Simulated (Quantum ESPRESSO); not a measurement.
# How the form of the Hubbard term moves the magnetism of GdIn, part 3 of 3

Two starts of GdIn are run at each rung of the form of the Hubbard term.

Quantum ESPRESSO 7.5; PBE with U = 6 eV on Gd f (atomic projectors); plane waves with SSSP 1.3 efficiency PBE potentials, no spin-orbit coupling (settings of the first rung).

So far, largest spin moment in the atom's sphere (μB): step 2 (rung 1, start ferro +) 7.24; step 8 (rung 4, start ferro +) 7.25; step 9 (rung 4, start antiferro q=(1/2,1/2,1/2) +-) 7.19; step 10 (rung 5, start ferro +) 7.24; step 11 (rung 5, start antiferro q=(1/2,1/2,1/2) +-) 7.18.

## 12. An input with a fault

As a test, an input with a fault in it is run.

The input, pw.in:

```
&CONTROL
  calculation = 'scf'
  prefix = 'pwscf'
  outdir = './tmp'
  pseudo_dir = './pseudo'
  disk_io = 'nowf'
  tprnfor = .true.
  tstress = .true.
/
&SYSTEM
  ibrav = 0
  nat = 2
  ntyp = 2
  input_dft = 'pbe96x'
  ecutwfc = 50
  ecutrho = 400
  nbnd = 26
  occupations = 'smearing'
  smearing = 'fd'
  degauss = 0.00734986
  nspin = 2
  starting_magnetization(1) = 0.3889
  starting_magnetization(2) = 0
/
&ELECTRONS
  conv_thr = 4d-09
  electron_maxstep = 60
  mixing_beta = 0.3
/
ATOMIC_SPECIES
Gd    157.2500 Gd.paw.z_18.atompaw.wentzcovitch.v1.2.upf
In    114.8180 In.pbe-dn-rrkjus_psl.0.2.2.UPF
CELL_PARAMETERS angstrom
   3.8300000000    0.0000000000    0.0000000000
   0.0000000000    3.8300000000    0.0000000000
   0.0000000000    0.0000000000    3.8300000000
ATOMIC_POSITIONS crystal
Gd      0.0000000000    0.0000000000    0.0000000000
In      0.5000000000    0.5000000000    0.5000000000
K_POINTS automatic
8 8 8 0 0 0
HUBBARD {atomic}
U Gd-4f 6.0000
```

Run with:

```bash
> OMP_NUM_THREADS=1 mpirun -n 4 pw.x -nk 4 -in pw.in > pw.out
```

What it wrote:

```text
[banner, memory and clock lines left out]
Program PWSCF v.7.5 starts

     file Gd.paw.z_18.atompaw.wentzcovitch.v1.2.upf: wavefunction(s)  6S 0P 5D 0D 4F 0F renormalized
     file In.pbe-dn-rrkjus_psl.0.2.2.UPF: wavefunction(s)  5S renormalized

     IMPORTANT: XC functional enforced from input :
     Exchange-correlation= PBE96X
                           (   0   0   3   4   0   0   0)
     Any further DFT definition will be discarded
     Please, verify this is what you really want

     Message from routine setup:
     using ibrav=0 with symmetry is DISCOURAGED, use correct ibrav instead

     bravais-lattice index     =            0
     lattice parameter (alat)  =       7.2377  a.u.
     unit-cell volume          =     379.1342 (a.u.)^3
     number of atoms/cell      =            2
     number of atomic types    =            2
     number of electrons       =        31.00
     number of Kohn-Sham states=           26
     kinetic-energy cutoff     =      50.0000  Ry
     charge density cutoff     =     400.0000  Ry
     scf convergence threshold =      4.0E-09
     mixing beta               =       0.3000
     number of iterations used =            8  plain     mixing
     Exchange-correlation= PBE96X
                           (   0   0   3   4   0   0   0)
     Hubbard projectors: atomic
     Hubbard parameters of DFT+U (Dudarev formulation) in eV:
     U(Gd-4f) =  6.0000

     Internal variables: lda_plus_u =T, lda_plus_u_kind = 0

     Internal variables: orbital_resolved =F, hub_pot_fix =F, apply_U = F

     [... lines left out ...]
     PseudoPot. # 1 for Gd read from file:
     Gd.paw.z_18.atompaw.wentzcovitch.v1.2.upf
     Pseudo is Projector augmented-wave + core cor, Zval = 18.0

     PseudoPot. # 2 for In read from file:
     In.pbe-dn-rrkjus_psl.0.2.2.UPF
     Pseudo is Ultrasoft + core correction, Zval = 13.0

     atomic species   valence    mass     pseudopotential
     Gd               18.00   157.25000     Gd( 1.00)
     In               13.00   114.81800     In( 1.00)

     Starting magnetic structure
     atomic species   magnetization
     Gd              0.389
     In              0.000

     48 Sym. Ops., with inversion, found

   Cartesian axes

     site n.     atom                  positions (alat units)
         1        Gd     tau(   1) = (   0.0000000   0.0000000   0.0000000  )
         2        In     tau(   2) = (   0.5000000   0.5000000   0.5000000  )

     number of k points=    35  Fermi-Dirac smearing, width (Ry)=  0.0073

     Dense  grid:    51219 G-vectors     FFT dimensions: (  48,  48,  48)

     Smooth grid:    18037 G-vectors     FFT dimensions: (  36,  36,  36)

     Generating pointlists ...
     new r_m :   0.3572 (alat units)  2.5855 (a.u.) for type    1
     new r_m :   0.3572 (alat units)  2.5855 (a.u.) for type    2

     Initial potential from superposition of free atoms

     starting charge      30.9911, renormalised to      31.0000

     STARTING HUBBARD OCCUPATIONS:

     =================== HUBBARD OCCUPATIONS ===================
     ------------------------ ATOM    1 ------------------------
     Tr[ns(  1)] (up, down, total) =   7.00000  0.00000  7.00000
     Atomic magnetic moment for atom   1 =   7.00000
     [... lines left out ...]
     Number of occupied Hubbard levels =    7.0000

     Atomic wfc used for Hubbard projectors are NOT orthogonalized

     Starting wfcs are   41 randomized atomic wfcs
     Checking if some PAW data can be deallocated...

     Self-consistent Calculation

     iteration #  1     ecut=    50.00 Ry     beta= 0.30
     Davidson diagonalization with overlap
     ethr =  1.00E-02,  avg # of iterations = 10.2

     =================== HUBBARD OCCUPATIONS ===================
     ------------------------ ATOM    1 ------------------------
     Tr[ns(  1)] (up, down, total) =   0.09430  0.05514  0.14945
     Atomic magnetic moment for atom   1 =   0.03916
     [... lines left out ...]
     Number of occupied Hubbard levels =    0.1494

     total energy              =    -293.58989581 Ry
     estimated scf accuracy    <      44.21023234 Ry

     total magnetization       =     0.28 Bohr mag/cell
     absolute magnetization    =     0.30 Bohr mag/cell

     [... further iterations left out ...]

     iteration # 48     ecut=    50.00 Ry     beta= 0.30
     Davidson diagonalization with overlap
     ethr =  1.32E-11,  avg # of iterations =  1.0

     Magnetic moment per site  (integrated on atomic sphere of radius R)
     atom   1 (R=0.357)  charge= 15.3057  magn=  1.4853
     atom   2 (R=0.357)  charge= 11.5784  magn= -0.0059

     End of self-consistent calculation

     =================== HUBBARD OCCUPATIONS ===================
     ------------------------ ATOM    1 ------------------------
     Tr[ns(  1)] (up, down, total) =   3.60344  2.09270  5.69614
     Atomic magnetic moment for atom   1 =   1.51074
     [... lines left out ...]
     Number of occupied Hubbard levels =    5.6961

     [... lines left out ...]
     the Fermi energy is    23.7174 ev

!    total energy              =    -301.87872784 Ry
     estimated scf accuracy    <          8.0E-10 Ry
     smearing contrib. (-TS)   =      -0.04413291 Ry
     internal energy E=F+TS    =    -301.83459492 Ry

     The total energy is F=E-TS. E is the sum of the following terms:
     one-electron contribution =    -114.21109231 Ry
     hartree contribution      =      68.92218187 Ry
     xc contribution           =      -0.60175392 Ry
     ewald contribution        =    -245.12009177 Ry
     Hubbard energy            =       0.60563520 Ry
     one-center paw contrib.   =     -11.42947400 Ry

     total magnetization       =     1.51 Bohr mag/cell
     absolute magnetization    =     1.54 Bohr mag/cell

     convergence has been achieved in  48 iterations

     Forces acting on atoms (cartesian axes, Ry/au):

     atom    1 type  1   force =     0.00000000    0.00000000    0.00000000
     atom    2 type  2   force =     0.00000000    0.00000000    0.00000000

     Total force =     0.000000     Total SCF correction =     0.000000

     Computing stress (Cartesian axis) and pressure

          total   stress  (Ry/bohr**3)                   (kbar)     P=      457.85
   0.00311242   0.00000000   0.00000000          457.85        0.00        0.00
   0.00000000   0.00311242   0.00000000            0.00      457.85        0.00
   0.00000000   0.00000000   0.00311242            0.00        0.00      457.85
```

The job ended after 1.7 min (4 MPI ranks of Intel Xeon Platinum 8488C (Sapphire Rapids), shared host; peak memory 0.88 GiB; 6.8 min of CPU time).

Convergence was reached, yet the input spoils the result.

The fault in the input: a mistyped functional, which the program reads as gradient terms without local exchange and correlation.

Side by side:

```tsv
quantity	this run	same start on sound input	difference
largest moment (μB)	1.4853	7.2448	-5.76
magnetization (μB)	1.509	7.387	-5.88
absolute magnetization (μB)	1.536	7.486	-5.95
```

One result that differs is the magnetization, 1.51 μB against 7.39 μB.

## 13. The rungs together

Ladder, by row:

```tsv
rung	U	state from the first start	state from the second start	second less first (meV a seeded atom)	moment, first (μB)	moment, second (μB)	CPU time (s)
1	Gd f U 6.0 Dudarev atomic	ferromagnetic	antiferromagnetic	12.93	7.245	7.184	595.2
2	Gd f U 6.0 Dudarev norm-atomic	ferromagnetic	antiferromagnetic	12.92	7.245	7.184	563.5
3	Gd f U 6.0 Dudarev ortho-atomic	ferromagnetic	antiferromagnetic	13.16	7.244	7.182	620.3
4	Gd f U 6.7 J 0.7 with J0 atomic	ferromagnetic	antiferromagnetic	12.51	7.248	7.187	585
5	Gd f U 6.7 J 0.7 Liechtenstein atomic	ferromagnetic	antiferromagnetic	12.93	7.245	7.184	510.9
```

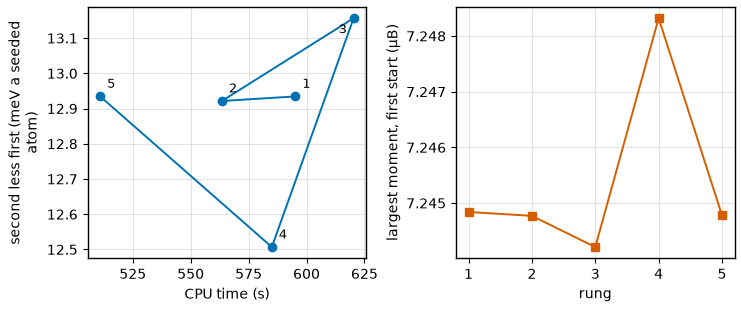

Result against cost, rungs numbered as in the table, and the moment by rung.

## 14. Summary of results

| Quantity | Value |
| --- | --- |
| range of the largest moment, first start | 7.24 to 7.25 μB; second start 7.18 to 7.19 μB |
| range of CPU time | 8.5 min to 10 min |
| range of the energy difference | 12.5 to 13.2 meV a seeded atom |

What this shows: At one U the projectors alone (rungs 1, 2 and 3) move the moment of the first start from 7.244 to 7.245 μB and the difference from 12.9 to 13.2 meV. The last rungs raise U by J and add J in two forms, which give 7.25 and 7.24 μB. The 4f shell is half filled, so the spin-only picture is fair. Energies are free energies at an electronic temperature of 1160 K, which lowers moments and differences where the moments are itinerant.

[Logs and program files are shortened in this print: banners, set-up blocks, solver, clock and traceback lines can be left out without a mark of their own.]

[Logs are printed without paths, hosts, clocks, repeated set-up lines and the standing remarks that a program may print on its own settings, such as how far it seeks lower states.]

[Hosts, paths, dates, database ids (printed as entryN), source tags and the programs' standing remarks are cut or masked in the printed files.]

[Where a cell is said to come from a database of computed structures, the database is the Materials Project.]
